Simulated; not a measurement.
# N-methylpyrrolidone (NMP) (C5H9NO): a spread of methods and bases

Aim: run N-methylpyrrolidone (NMP) (C5H9NO) under a spread of inputs, and see what each costs and gives.

Method: the settings change from run to run; program: unnamed code, Gaussian basis.

## Step 1: The molecule

An earlier PBE0-D4 in a triple-zeta def2 set relaxation fixed the geometry.

16 atoms, charge 0, spin multiplicity 1.

Atoms are counted from 1 here; the program's logs count them from 0.

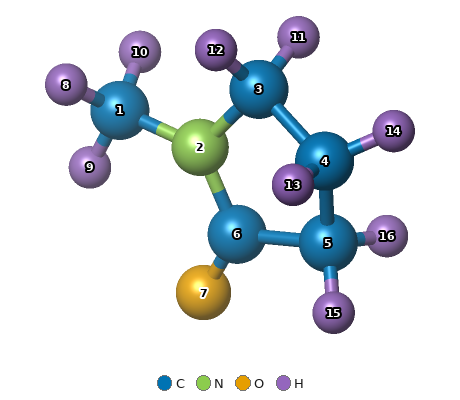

The structure; carbon blue, nitrogen green, oxygen amber, hydrogen purple; atoms are numbered from 1 in the order of the file.

Geometry (Å):

```xyz
16
C5H9NO
C     1.9581    0.5055    0.6620
N     0.6114    0.2079    0.2763
C     0.2101   -1.0974   -0.1860
C    -1.3137   -0.9860   -0.2756
C    -1.5566    0.5020   -0.4959
C    -0.3269    1.1751    0.0827
O    -0.1814    2.3560    0.3119
H     2.2595   -0.0943    1.5259
H     2.0051    1.5626    0.9224
H     2.6599    0.3089   -0.1568
H     0.6633   -1.3230   -1.1624
H     0.5343   -1.8749    0.5122
H    -1.7566   -1.2996    0.6723
H    -1.7267   -1.6188   -1.0610
H    -2.4597    0.8895   -0.0259
H    -1.6028    0.7638   -1.5578
```

## Step 2: B97/def2-SVPD

in.yaml reads:

```yaml
crystal:
  periodic: [false, false, false]
  atoms:
    - {symbol: C, position_ang: [1.958073, 0.505504, 0.661960]}
    - {symbol: N, position_ang: [0.611378, 0.207871, 0.276276]}
    - {symbol: C, position_ang: [0.210127, -1.097427, -0.186030]}
    - {symbol: C, position_ang: [-1.313727, -0.986022, -0.275557]}
    - {symbol: C, position_ang: [-1.556647, 0.502008, -0.495851]}
    - {symbol: C, position_ang: [-0.326870, 1.175124, 0.082742]}
    - {symbol: O, position_ang: [-0.181446, 2.356010, 0.311923]}
    - {symbol: H, position_ang: [2.259519, -0.094291, 1.525869]}
    - {symbol: H, position_ang: [2.005120, 1.562572, 0.922438]}
    - {symbol: H, position_ang: [2.659942, 0.308851, -0.156783]}
    - {symbol: H, position_ang: [0.663296, -1.322973, -1.162441]}
    - {symbol: H, position_ang: [0.534325, -1.874860, 0.512165]}
    - {symbol: H, position_ang: [-1.756596, -1.299593, 0.672273]}
    - {symbol: H, position_ang: [-1.726671, -1.618806, -1.060981]}
    - {symbol: H, position_ang: [-2.459715, 0.889499, -0.025883]}
    - {symbol: H, position_ang: [-1.602807, 0.763835, -1.557819]}
basis:
  gaussian: {orbitals: def2-SVPD}
hamiltonian: {xc: {name: B97}}
output: {forces: true}
```

Started as:

```console
> dft run in.yaml --threads 2 --pin off --events-out ev --progress --plain --max-ram 22528MiB --backend cpu
```

Log, cut to the lines that bear on the results:

```text
Functional definition: B97
  name "B97"
  cite "Becke, J. Chem. Phys. 107, 8554 (1997) doi:10.1063/1.475007"
[...]
      + integral(e_c_pw_opposite_spin*poly(b97_u_opposite, cos0, cos1, cos2))
1781 factors; their error is unknown
[...]
mean field -8860.60111677 eV, -325.6210851102 hartree, gradient 2.7e-5 eV, S^2 0.000000; 0 other end points of the search recorded, 0 dependent functions left out
[...]
reference -8860.60114890 eV, -325.6210862910 hartree; 27, 27 occupied and 188, 188 virtual orbitals, 1781 factors
Total energy: -8860.60114890 eV, -325.6210862910 hartree
Atom 0 at     1.958073     0.505504     0.661960 Å, force     0.093561     0.025050     0.052179 eV/Å
Atom 1 at     0.611378     0.207871     0.276276 Å, force     0.209325    -0.068276     0.077887 eV/Å
Atom 2 at     0.210127    -1.097427    -0.186030 Å, force     0.046279    -0.165104     0.003380 eV/Å
Atom 3 at    -1.313727    -0.986022    -0.275557 Å, force    -0.116112    -0.143216    -0.033889 eV/Å
Atom 4 at    -1.556647     0.502008    -0.495851 Å, force    -0.176438     0.038572    -0.062516 eV/Å
Atom 5 at    -0.326870     1.175124     0.082742 Å, force    -0.157294    -0.157969    -0.052921 eV/Å
Atom 6 at    -0.181446     2.356010     0.311923 Å, force     0.068976     0.785625     0.138413 eV/Å
Atom 7 at     2.259519    -0.094291     1.525869 Å, force     0.095705    -0.159124     0.223820 eV/Å
Atom 8 at     2.005120     1.562572     0.922438 Å, force     0.059494     0.268320     0.080482 eV/Å
Atom 9 at     2.659942     0.308851    -0.156783 Å, force     0.192435    -0.057794    -0.209328 eV/Å
Atom 10 at     0.663296    -1.322973    -1.162441 Å, force     0.130973    -0.072278    -0.249853 eV/Å
Atom 11 at     0.534325    -1.874860     0.512165 Å, force     0.103050    -0.212094     0.164947 eV/Å
Atom 12 at    -1.756596    -1.299593     0.672273 Å, force    -0.133282    -0.097547     0.246357 eV/Å
Atom 13 at    -1.726671    -1.618806    -1.060981 Å, force    -0.126181    -0.180185    -0.207002 eV/Å
Atom 14 at    -2.459715     0.889499    -0.025883 Å, force    -0.254968     0.113803     0.117739 eV/Å
Atom 15 at    -1.602807     0.763835    -1.557819 Å, force    -0.035523     0.082217    -0.289694 eV/Å
Dipole moment:     0.069682    -0.833272    -0.134971 e Å
```

Run time: 12 s. Hardware: 2 threads of AMD EPYC 7R13, shared host; peak memory 0.79 GiB.

Largest force 0.801 eV/Å, dipole 4.07 D.

## Step 3: B3LYP/ANO-RCC-VTZP

Set apart from the defaults: charge -1, multiplicity 2, a point charge of 1.00 e beside it.

in.yaml, as its differences from that of step 2:

```diff
@@ -20,4 +20,6 @@
 basis:
-  gaussian: {orbitals: def2-SVPD}
-hamiltonian: {xc: {name: B97}}
+  gaussian: {orbitals: ANO-RCC-VTZP, point_charges: [{charge: 1.00, position_ang: [5.906, 0.942, -0.004]}]}
+total_charge: -1
+magnetization: {spin_polarized: true, initial_magnetization: 1}
+hamiltonian: {xc: {name: B3LYP}}
 output: {forces: true}
```

Started as:

```console
> dft run in.yaml --threads 2 --pin off --events-out ev --progress --plain --max-ram 22528MiB --backend cuda --devices 0, --max-vram 18GiB
```

Log, cut to the lines that bear on the results:

```text
Functional definition: B3LYP
  name "B3LYP"
  cite "Stephens, Devlin, Chabalowski & Frisch, J. Phys. Chem. 98, 11623 (1994) doi:10.1021/j100096a001"
  cite "Becke, Phys. Rev. A 38, 3098 (1988) doi:10.1103/PhysRevA.38.3098"
  cite "Lee, Yang & Parr, Phys. Rev. B 37, 785 (1988) doi:10.1103/PhysRevB.37.785"
  cite "Vosko, Wilk & Nusair, Can. J. Phys. 58, 1200 (1980) doi:10.1139/p80-159"
[...]
2023 factors; their error is unknown
[...]
a density is far from that of the atoms, so the factors are made again for it
1971 factors; integrals over basis functions are off by at most 9.8e-4 eV
mean field -8881.75805697 eV, -326.3985883219 hartree, gradient 6.3e-5 eV, S^2 0.750076; 0 other end points of the search recorded, 0 dependent functions left out
[...]
reference -8881.75844562 eV, -326.3986026046 hartree; 28, 27 occupied and 308, 309 virtual orbitals, 1971 factors
[...]
Atom 6 at    -0.181446     2.356010     0.311923 Å, force    -0.026062     0.478166     0.082624 eV/Å
Atom 7 at     2.259519    -0.094291     1.525869 Å, force     0.081215    -0.036288    -0.119610 eV/Å
Atom 8 at     2.005120     1.562572     0.922438 Å, force    -0.051909    -0.070552    -0.189257 eV/Å
Atom 9 at     2.659942     0.308851    -0.156783 Å, force     1.001850     0.255525     0.711298 eV/Å
Atom 10 at     0.663296    -1.322973    -1.162441 Å, force     0.143727     0.215005     0.178431 eV/Å
Atom 11 at     0.534325    -1.874860     0.512165 Å, force     0.007059     0.043949    -0.066620 eV/Å
Atom 12 at    -1.756596    -1.299593     0.672273 Å, force    -0.001732     0.008425    -0.061665 eV/Å
Atom 13 at    -1.726671    -1.618806    -1.060981 Å, force     0.084643     0.015603     0.025860 eV/Å
Atom 14 at    -2.459715     0.889499    -0.025883 Å, force     0.035753    -0.024926    -0.037436 eV/Å
Atom 15 at    -1.602807     0.763835    -1.557819 Å, force    -0.006955    -0.024076     0.061294 eV/Å
Dipole moment:    -4.035120    -0.923812     0.362710 e Å
```

Run time: 23 s. Hardware: 1 × H100 (card shared with other runs) with 2 threads of AMD EPYC 7R13, shared host; peak host memory 1.4 GiB.

Largest force 1.255 eV/Å, ⟨S²⟩ 0.750.

## Step 4: BHLYP/6-31G

This run has charge -1, multiplicity 2, atoms shaken by 0.08 Å, D3(BJ) with three-body dispersion, high accuracy, the search for lower states set to full.

in.yaml reads:

```yaml
crystal:
  periodic: [false, false, false]
  atoms:
    - {symbol: C, position_ang: [1.972679, 0.531343, 0.730421]}
    - {symbol: N, position_ang: [0.701719, 0.205489, 0.405173]}
    - {symbol: C, position_ang: [0.165927, -1.047166, -0.209730]}
    - {symbol: C, position_ang: [-1.215973, -0.883471, -0.201031]}
    - {symbol: C, position_ang: [-1.377818, 0.479356, -0.439106]}
    - {symbol: C, position_ang: [-0.198571, 1.254106, 0.102712]}
    - {symbol: O, position_ang: [-0.187203, 2.346336, 0.325311]}
    - {symbol: H, position_ang: [2.215788, -0.119629, 1.520761]}
    - {symbol: H, position_ang: [2.053915, 1.566176, 0.942319]}
    - {symbol: H, position_ang: [2.780166, 0.195394, -0.234366]}
    - {symbol: H, position_ang: [0.657574, -1.385484, -1.228215]}
    - {symbol: H, position_ang: [0.532365, -1.915150, 0.574256]}
    - {symbol: H, position_ang: [-1.736978, -1.357851, 0.568982]}
    - {symbol: H, position_ang: [-1.688170, -1.590334, -1.003013]}
    - {symbol: H, position_ang: [-2.380691, 0.872190, -0.063875]}
    - {symbol: H, position_ang: [-1.634270, 0.813348, -1.454934]}
basis:
  gaussian: {orbitals: 6-31G}
total_charge: -1
magnetization: {spin_polarized: true, initial_magnetization: 1}
hamiltonian: {xc: {name: BHLYP}, dispersion: d3bjatm}
accuracy: high
scf: {lower_state_search: full}
output: {forces: true}
```

Started as:

```console
> dft run in.yaml --threads 2 --pin off --events-out ev --progress --plain --max-ram 22528MiB --backend cpu
```

Log, cut to the lines that bear on the results:

```text
Functional definition: BHLYP
  name "BHLYP"
  cite "Becke, J. Chem. Phys. 98, 1372 (1993) doi:10.1063/1.464304"
  cite "Becke, Phys. Rev. A 38, 3098 (1988) doi:10.1103/PhysRevA.38.3098"
  cite "Lee, Yang & Parr, Phys. Rev. B 37, 785 (1988) doi:10.1103/PhysRevB.37.785"
[...]
2223 factors; integrals over basis functions are off by at most 3.5e-9 eV
[...]
mean field -8854.16614810 eV, -325.3846043732 hartree, gradient 5.2e-8 eV, S^2 0.757946; 5 other end points of the search recorded, 0 dependent functions left out
[...]
reference -8854.16617743 eV, -325.3846054512 hartree; 28, 27 occupied and 53, 54 virtual orbitals, 2223 factors
Total energy: -8854.64371871 eV, -325.4021547696 hartree
Atom 0 at     1.972679     0.531343     0.730421 Å, force     2.680151    -2.645638    -2.381647 eV/Å
Atom 1 at     0.701719     0.205489     0.405173 Å, force    -2.118652    -0.710970    -0.585463 eV/Å
[...]
Atom 6 at    -0.187203     2.346336     0.325311 Å, force     1.489299    17.507936     4.101943 eV/Å
Atom 7 at     2.215788    -0.119629     1.520761 Å, force     1.584508    -0.366011     1.290373 eV/Å
Atom 8 at     2.053915     1.566176     0.942319 Å, force     0.205306     0.798720     0.219764 eV/Å
Atom 9 at     2.780166     0.195394    -0.234366 Å, force    -0.940267     1.078925     1.649213 eV/Å
Atom 10 at     0.657574    -1.385484    -1.228215 Å, force    -0.795200     1.253391     1.738774 eV/Å
Atom 11 at     0.532365    -1.915150     0.574256 Å, force    -0.730167     1.614030    -1.939633 eV/Å
Atom 12 at    -1.736978    -1.357851     0.568982 Å, force    -0.484048     0.243666     2.433875 eV/Å
Atom 13 at    -1.688170    -1.590334    -1.003013 Å, force     0.803355     1.278666     0.339171 eV/Å
Atom 14 at    -2.380691     0.872190    -0.063875 Å, force     0.334251    -0.143368     0.994884 eV/Å
Atom 15 at    -1.634270     0.813348    -1.454934 Å, force     0.443275    -0.562756    -1.252538 eV/Å
Dipole moment:     0.009706    -0.877996     0.033404 e Å
```

Run time: 32 s. Hardware: 2 threads of AMD EPYC 7R13, shared host; peak memory 0.66 GiB.

Largest force 18.863 eV/Å, ⟨S²⟩ 0.758.

## Step 5: r2SCAN/def2-TZVPD

Options: charge -1, multiplicity 2, atoms shaken by 0.15 Å.

in.yaml reads:

```yaml
crystal:
  periodic: [false, false, false]
  atoms:
    - {symbol: C, position_ang: [1.709478, 0.350929, 0.438615]}
    - {symbol: N, position_ang: [0.806031, 0.176523, 0.199794]}
    - {symbol: C, position_ang: [0.222357, -1.147632, -0.200131]}
    - {symbol: C, position_ang: [-1.361064, -1.147341, -0.380802]}
    - {symbol: C, position_ang: [-1.518677, 0.510029, -0.395900]}
    - {symbol: C, position_ang: [-0.212213, 0.907650, 0.439723]}
    - {symbol: O, position_ang: [-0.163728, 2.408360, 0.367835]}
    - {symbol: H, position_ang: [2.166019, -0.072509, 1.314104]}
    - {symbol: H, position_ang: [2.283747, 1.605643, 0.795774]}
    - {symbol: H, position_ang: [2.520835, 0.023548, -0.350818]}
    - {symbol: H, position_ang: [0.399822, -1.363031, -0.998602]}
    - {symbol: H, position_ang: [0.571318, -1.988596, 0.475243]}
    - {symbol: H, position_ang: [-1.714671, -1.161845, 0.594434]}
    - {symbol: H, position_ang: [-1.925618, -1.573587, -1.004309]}
    - {symbol: H, position_ang: [-2.458810, 0.703397, -0.195071]}
    - {symbol: H, position_ang: [-1.811646, 1.025933, -1.542965]}
basis:
  gaussian: {orbitals: def2-TZVPD}
total_charge: -1
magnetization: {spin_polarized: true, initial_magnetization: 1}
hamiltonian: {xc: {name: r2SCAN}}
```

Started as:

```console
> dft run in.yaml --threads 2 --pin off --events-out ev --progress --plain --max-ram 22528MiB --backend cuda --devices 0, --max-vram 18GiB
```

Log:

```text
Functional definition: r2SCAN
  name "r2SCAN"
  cite "Furness, Kaplan, Ning, Perdew & Sun, J. Phys. Chem. Lett. 11, 8208 (2020) doi:10.1021/acs.jpclett.0c02405"
  cite "Furness, Kaplan, Ning, Perdew & Sun, J. Phys. Chem. Lett. 11, 9248 (2020) doi:10.1021/acs.jpclett.0c03077"
  parent r2scan
  parameter k0 = 0.174
  parameter k1 = 0.065
  parameter a1 = 4.9479
  exchange = r2scan_x(k0 = k0, k1 = k1, a1 = a1)
  correlation = r2scan_c
1692 factors; their error is unknown
mean field evaluation 1: about -8833.5049 eV, gradient 6.0e1 eV
mean field evaluation 2: about -8675.6828 eV, gradient 1.4e2 eV
mean field evaluation 4: about -8845.0517 eV, gradient 2.4e1 eV
mean field evaluation 8: about -8848.3728 eV, gradient 1.3e0 eV
mean field evaluation 16: about -8848.3314 eV, gradient 2.1e-2 eV
mean field evaluation 32: about -8847.5489 eV, gradient 2.9e0 eV
mean field -8848.33142032 eV, -325.1701820822 hartree, gradient 5.5e-5 eV, S^2 0.757040; 4 other end points of the search recorded, 0 dependent functions left out
reference -8848.33145017 eV, -325.1701831795 hartree; 28, 27 occupied and 315, 316 virtual orbitals, 1692 factors
Total energy: -8848.33145017 eV, -325.1701831795 hartree
```

Wall time 14 s (1 × H100 (card shared with other runs) with 2 threads of AMD EPYC 7R13, shared host); peak host memory 1 GiB.

⟨S²⟩ 0.757.

## Step 6: wPBEh/x2c-TZVPPall

Set apart from the defaults: density fitting with def2-universal-jkfit, relativity set to none, the search for lower states set to off.

in.yaml reads:

```yaml
crystal:
  periodic: [false, false, false]
  atoms:
    - {symbol: C, position_ang: [1.958073, 0.505504, 0.661960]}
    - {symbol: N, position_ang: [0.611378, 0.207871, 0.276276]}
    - {symbol: C, position_ang: [0.210127, -1.097427, -0.186030]}
    - {symbol: C, position_ang: [-1.313727, -0.986022, -0.275557]}
    - {symbol: C, position_ang: [-1.556647, 0.502008, -0.495851]}
    - {symbol: C, position_ang: [-0.326870, 1.175124, 0.082742]}
    - {symbol: O, position_ang: [-0.181446, 2.356010, 0.311923]}
    - {symbol: H, position_ang: [2.259519, -0.094291, 1.525869]}
    - {symbol: H, position_ang: [2.005120, 1.562572, 0.922438]}
    - {symbol: H, position_ang: [2.659942, 0.308851, -0.156783]}
    - {symbol: H, position_ang: [0.663296, -1.322973, -1.162441]}
    - {symbol: H, position_ang: [0.534325, -1.874860, 0.512165]}
    - {symbol: H, position_ang: [-1.756596, -1.299593, 0.672273]}
    - {symbol: H, position_ang: [-1.726671, -1.618806, -1.060981]}
    - {symbol: H, position_ang: [-2.459715, 0.889499, -0.025883]}
    - {symbol: H, position_ang: [-1.602807, 0.763835, -1.557819]}
basis:
  gaussian: {orbitals: x2c-TZVPPall, fitting: {mean_field: def2-universal-jkfit}}
hamiltonian: {xc: {name: wPBEh}, pseudopotentials: {relativity: none}}
scf: {lower_state_search: off}
output: {forces: true}
```

Launched as before.

Log, cut to the lines that bear on the results:

```text
Functional definition: wPBEh
  name "wPBEh"
  cite "Heyd, Scuseria & Ernzerhof, J. Chem. Phys. 118, 8207 (2003) doi:10.1063/1.1564060"
  cite "Krukau, Vydrov, Izmaylov & Scuseria, J. Chem. Phys. 125, 224106 (2006) doi:10.1063/1.2404663"
  cite "Heyd & Scuseria, J. Chem. Phys. 120, 7274 (2004) doi:10.1063/1.1668634"
  cite "Ernzerhof & Perdew, J. Chem. Phys. 109, 3313 (1998) doi:10.1063/1.476928"
  cite "Perdew, Burke & Ernzerhof, Phys. Rev. Lett. 77, 3865 (1996) doi:10.1103/PhysRevLett.77.3865"
  parent pbe
[...]
691 factors; integrals over basis functions are off by at most 9.2e-1 eV
691 factors; integrals over basis functions are off by at most 1.8e-7 eV
[...]
mean field -8863.20778701 eV, -325.7168784746 hartree, gradient 2.7e-6 eV, S^2 0.000000; 0 other end points of the search recorded, 0 dependent functions left out
[...]
WARN: the results are in doubt because the basis set is contracted for relativity, which is off
[...]
Atom 8 at     2.005120     1.562572     0.922438 Å, force     0.004192    -0.028014    -0.005666 eV/Å
Atom 9 at     2.659942     0.308851    -0.156783 Å, force    -0.015204     0.006259     0.026711 eV/Å
Atom 10 at     0.663296    -1.322973    -1.162441 Å, force    -0.011358     0.001024     0.029389 eV/Å
Atom 11 at     0.534325    -1.874860     0.512165 Å, force    -0.006781     0.019968    -0.022386 eV/Å
Atom 12 at    -1.756596    -1.299593     0.672273 Å, force     0.010540     0.006082    -0.032179 eV/Å
Atom 13 at    -1.726671    -1.618806    -1.060981 Å, force     0.009405     0.016839     0.024891 eV/Å
Atom 14 at    -2.459715     0.889499    -0.025883 Å, force     0.024113    -0.009223    -0.017810 eV/Å
Atom 15 at    -1.602807     0.763835    -1.557819 Å, force    -0.005220    -0.006070     0.031415 eV/Å
Dipole moment:     0.062589    -0.810008    -0.134239 e Å
In doubt: the basis set is contracted for relativity, which is off
Checks for a lower state left out: stability, starts, cluster_reference, orbital_swaps, neighbouring_geometries, increment
```

Run time: 4.3 s. Hardware: 1 × H100 (card shared with other runs) with 2 threads of AMD EPYC 7R13, shared host; peak host memory 0.88 GiB.

Largest force 0.061 eV/Å, dipole 3.96 D. The log holds a warning on this run.

## Step 7: BHLYP/6-31G

This run has D3(BJ) with three-body dispersion, the search for lower states set to light.

in.yaml, as its differences from that of step 6:

```diff
@@ -20,5 +20,4 @@
 basis:
-  gaussian: {orbitals: x2c-TZVPPall, fitting: {mean_field: def2-universal-jkfit}}
-hamiltonian: {xc: {name: wPBEh}, pseudopotentials: {relativity: none}}
-scf: {lower_state_search: off}
-output: {forces: true}
+  gaussian: {orbitals: 6-31G}
+hamiltonian: {xc: {name: BHLYP}, dispersion: d3bjatm}
+scf: {lower_state_search: light}
```

Started as:

```console
> dft run in.yaml --threads 2 --pin off --events-out ev --progress --plain --max-ram 22528MiB --backend cpu
```

Log:

```text
Functional definition: BHLYP
  name "BHLYP"
  cite "Becke, J. Chem. Phys. 98, 1372 (1993) doi:10.1063/1.464304"
  cite "Becke, Phys. Rev. A 38, 3098 (1988) doi:10.1103/PhysRevA.38.3098"
  cite "Lee, Yang & Parr, Phys. Rev. B 37, 785 (1988) doi:10.1103/PhysRevB.37.785"
  parameter a = 0.5
  exchange = (1 - a)*b88_x + a*exact_x
  correlation = lyp_c
1130 factors; integrals over basis functions are off by at most 1.9e-4 eV
mean field evaluation 1: about -8854.8057 eV, gradient 5.0e1 eV
mean field evaluation 2: about -8854.5141 eV, gradient 5.6e1 eV
mean field evaluation 4: about -8860.0974 eV, gradient 2.6e0 eV
mean field evaluation 8: about -8860.9254 eV, gradient 2.9e-1 eV
mean field evaluation 16: about -8860.9256 eV, gradient 6.7e-5 eV
mean field -8860.92564171 eV, -325.6330111817 hartree, gradient 7.0e-5 eV, S^2 0.000000; 0 other end points of the search recorded, 0 dependent functions left out
reference -8860.92577733 eV, -325.6330161656 hartree; 27, 27 occupied and 54, 54 virtual orbitals, 1130 factors
Total energy: -8861.39995451 eV, -325.6504418557 hartree
```

Run time: 2.1 s. Hardware: 2 threads of AMD EPYC 7R13, shared host.

## Step 8: wB97/def2-SVPD

This run has multiplicity 3, a point charge of -1.00 e beside it.

in.yaml, as its differences from that of step 7:

```diff
@@ -20,4 +20,4 @@
 basis:
-  gaussian: {orbitals: 6-31G}
-hamiltonian: {xc: {name: BHLYP}, dispersion: d3bjatm}
-scf: {lower_state_search: light}
+  gaussian: {orbitals: def2-SVPD, point_charges: [{charge: -1.00, position_ang: [5.473, 0.353, -0.723]}]}
+magnetization: {spin_polarized: true, initial_magnetization: 2}
+hamiltonian: {xc: {name: wB97}}
```

The command is unchanged.

Log, cut to the lines that bear on the results:

```text
Functional definition: wB97
  name "wB97"
  cite "Chai & Head-Gordon, J. Chem. Phys. 128, 084106 (2008) doi:10.1063/1.2834918"
  cite "Becke, J. Chem. Phys. 107, 8554 (1997) doi:10.1063/1.475007"
[...]
  # The coefficients of nought are those of the uniform gas.
[...]
      + integral(e_c_pw_opposite_spin*poly(b97_u_opposite, 1, cos1, cos2, cos3, cos4))
1781 factors; their error is unknown
834 factors; integrals over basis functions are off by at most 2.3e-5 eV
[...]
mean field -8857.07961566 eV, -325.4916723314 hartree, gradient 2.4e-5 eV, S^2 2.010285; 2 other end points of the search recorded, 0 dependent functions left out
reference -8857.07960332 eV, -325.4916718779 hartree; 28, 26 occupied and 187, 189 virtual orbitals, 1781 factors
Total energy: -8857.07960332 eV, -325.4916718779 hartree
```

Run time: 59 s. Hardware: 2 threads of AMD EPYC 7R13, shared host; peak memory 1.3 GiB.

⟨S²⟩ 2.010.

(Part 1 of 2 ends here.)
